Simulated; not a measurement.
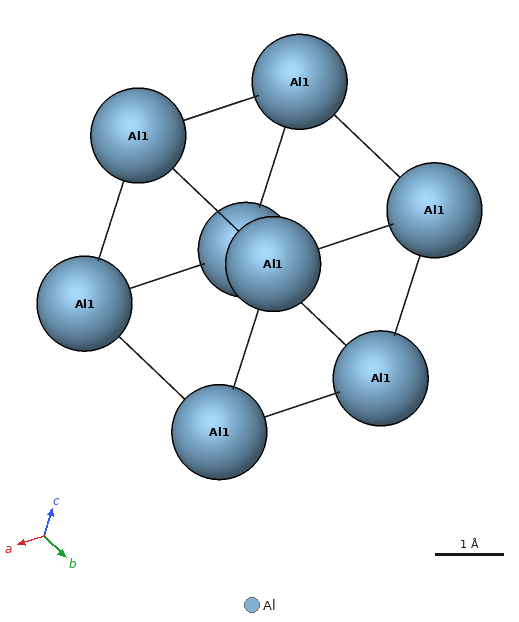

Fig. 1: The input geometry (spheres-only view of the cell of the calculation, seen at an oblique angle; atoms are numbered from 1 in the order of the input).

Al: single-point calculation

The run: single-point calculation of Al (Im-3m, 1 atom in the cell). Method and program: DFT, PBE, plane waves, PAW, no spin polarisation.

The structure was made by swapping elements on the sites of another compound; it need not be a known phase. Figures and captions count atoms from 1; the log counts them from 0 in places.

**The program's output**
```
Engine: dft, x86_64-unknown-linux-gnu
Pseudopotentials: kind: paw
Pseudopotential: Al, paw, valence charge 3, recommended cutoff 420 eV (normal), Al.paw
Functional definition: PBE
  parameter kappa = 0.804
  parameter beta = 0.06672455060314922
  exchange = pbe_x(kappa = kappa, mu = beta*pi^2/3)
  correlation = pbe_c(beta = beta)
Crystal: 1 atoms, lattice volume = 16.950 Å³
Basis set: ecut = 420 eV, 321 PW (Γ), exchange–correlation on 40×40×40 points (8 copies of the dense FFT grid, shifted against one another)
Bands: 6, of which v1, the nominal top of the filled ones, is band 2 counted from 1 (1 counted from 0)
Symmetry: 48 space group operations
Space group: Im-3m (ITA 229), of the structure as read, at distance tolerance 2.6e-5 Å
k-points: 72 of 1728
Non-local potential: Al, projectors of the file, l = 0: 2, l = 1: 2, l = 2: 1
PAW form: soft (Blöchl's): semilocal exchange-correlation on the pseudo side does not see the compensation charge
PAW one-centre angular grid: Al, 110 points (default); XC on 64 Gauss nodes
Initial density: superposition of atomic densities (chi_scale 0.3, normalization cell)
Initial wavefunctions: pseudopotential atomic-orbital guess
Functional: x = pbe(κ = 0.804, μ = 0.2195149727645171), c = pbe(β = 0.06672455060314922)
SCF iter   1: F=—  HF=-537.434303 eV  |F-HF|=—  |Δ(HF+E_count)|=         —  Δρ=2.06e-2  dr2=8.34e-2  ethr=3.10e-3  ⟨swp⟩=4.3  Hψ=3656  notcnv=0
preconditioner: auto → none  [metal: Δε(μ)=0.084 eV  Ē_g=13.016 eV  σ=0.100 eV  W_gap=0.40  n_scr=0 (ndim 8)  ℏωp=15.6 eV  f_vac=0.000  D(μ)=0.49/eV (n_scr^D=0)]
SCF iter   2: F=—  HF=-537.412064 eV  |F-HF|=—  |Δ(HF+E_count)|=   2.22e-2  Δρ=9.85e-3  dr2=1.88e-2  ethr=2.78e-3  ⟨swp⟩=1.1  Hψ=1027  notcnv=0  defer=8
SCF iter   3: F=—  HF=-537.402861 eV  |F-HF|=—  |Δ(HF+E_count)|=   9.20e-3  Δρ=2.26e-4  dr2=7.11e-6  ethr=6.28e-4  ⟨swp⟩=1.2  Hψ=427  notcnv=0  defer=37
SCF iter   4: F=—  HF=-537.402867 eV  |F-HF|=—  |Δ(HF+E_count)|=   6.21e-6  Δρ=2.72e-5  dr2=9.45e-8  ethr=3.33e-9  ⟨swp⟩=7.2  Hψ=2563  notcnv=0
SCF iter   5: F=-537.402867 eV  HF=-537.402867 eV  |F-HF|=4.34e-10  |Δ(HF+E_count)|=   1.47e-8  Δρ=2.67e-6  dr2=6.12e-10  ethr=3.15e-9  ⟨swp⟩=1.8  Hψ=1134  notcnv=0
SCF 1 converged in 5 iterations: F = -537.402867 eV  dr2 = 6.12e-10
  greatest PAW one-centre occupation: 0.463 electrons in one spin orbital (limit 2), on the Al atom at site 0 (counted from 0), in its partial waves of l = 0
```

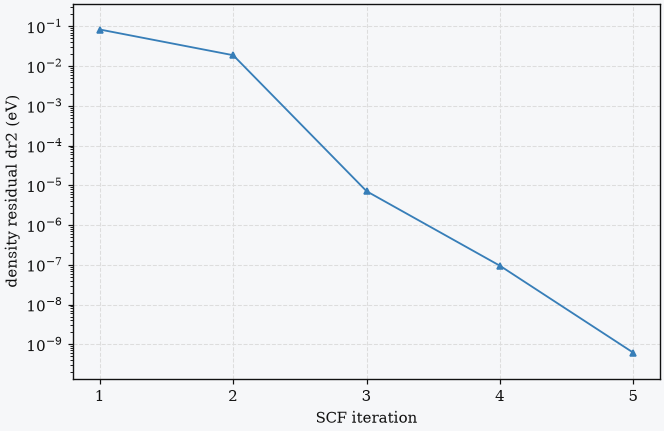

Fig. 2: Convergence of the self-consistent field: density residual dr2 against the SCF iteration. The residual falls at every step.

```
SCF converged after 5 iterations
Free energy (F): -537.402867 eV
Harris-Foulkes:  -537.402867 eV  (|F-HF|=4.34e-10)
Internal energy: -537.400406 eV  (E = F + TS)
E sigma→0 (E₀):  -537.401637 eV
Entropy (-TS):   -0.002461 eV (-2.461 meV/atom)
Fermi energy:    7.626119 eV
--- Per-component energies (eV) ---
  E_band       = 10.032807
  E_kinetic    = 22.300296
  E_local      = 9.488062  (includes V_loc(G=0)·N_el)
  E_nonlocal   = 10.469861
  E_hartree    = 0.060968
  E_xc         = -39.556123
  E_vxc        = -28.711498  (∫ρ·V_xc dr)
  E_paw        = -467.300791  (= ΣΔE_a)
  E_vpaw       = -3.635859  (= ΣTr[D̂ρ^β])
  E_aug_tail   = -0.000002  (compensation charges beyond the density's cutoff)
  E_ewald      = -72.862678
  E_smearing   = -0.002461  (= −TS)
  E_closure    = 0.000000  (closes the sum)
  Σ components = -537.402867   (vs F -537.402867, Δ=0.00e0)
--- Forces (eV/Å), atoms counted from 1 ---
  atom   1  Al     0.00000000    -0.00000000     0.00000000
  max |Σ_I F_I| component: 3.98e-33 eV/Å
--- Stress (GPa, compression-positive) ---
       -0.056008      -0.000000       0.000000
       -0.000000      -0.056008      -0.000000
       -0.000000      -0.000000      -0.056008
  P = ⅓ Tr σ = -0.0560 GPa (-0.560 kbar)
--- Band table (eV; the first three rows and the last of 72) ---
  k-point 0: bands = ["-3.2728", "20.6612", "20.6612", "20.6612", "21.9814", "21.9814"]
  k-point 1: bands = ["-3.0767", "18.5232", "19.4671", "19.9441", "21.2827", "22.3911"]
  k-point 2: bands = ["-2.4897", "15.1882", "18.1010", "18.6434", "20.0490", "21.2292"]
  k-point 71: bands = ["9.4918", "9.4918", "9.4918", "10.6735", "10.6735", "12.9428"]
```

This output came from the following input.

**Input file**
```yaml
crystal:
  lattice:
    - [-1.618225736, 1.618225736, 1.618225736]
    - [1.618225736, -1.618225736, 1.618225736]
    - [1.618225736, 1.618225736, -1.618225736]
  atoms:
    - { symbol: Al, position: [0.0, 0.0, 0.0] }
basis:
  ecutwfc: 420
kpoints:
  mp_grid: { grid: [12, 12, 12] }
hamiltonian:
  xc: pbe
scf:
  occupations: { method: gaussian, width: 0.1 }
  initial_density: { chi_scale: 0.3 }
output:
  forces: true
  eigenvalues: true
  stress: true
```

Run as:
```bash
dft run input.yaml --threads 1 --pin off --max-ram 2560MiB --backend cpu --events-out ev --progress --plain --runs-dir out
```

**Summary**

```json
{"quantity": "outcome", "value": "converged"}
{"quantity": "space group (tolerance 0.01 Å)", "value": "Im-3m (229)"}
{"quantity": "electrons treated", "value": "3"}
{"quantity": "free energy", "value": "−537.4029 eV"}
{"quantity": "Fermi energy", "value": "7.626 eV"}
{"quantity": "gap on the k-point mesh", "value": "none (metallic)"}
{"quantity": "pressure", "value": "−0.06 GPa"}
{"quantity": "largest force (length of the vector)", "value": "under 0.001 eV/Å"}
{"quantity": "hardware", "value": "1 thread of AMD EPYC (Zen 3), 192 GiB of memory available, shared host"}
{"quantity": "wall time", "value": "0.85 s"}
{"quantity": "peak memory", "value": "0.27 GiB"}
```

**Notes**

Settings chosen away from the usual ones: scf.initial_density.chi_scale set to 0.3; kpoints.mp_grid.grid set to [12, 12, 12] (from [18, 18, 18]). These settings are looser than, or depart from, a standard set-up, so the numbers are not reference values for this system.
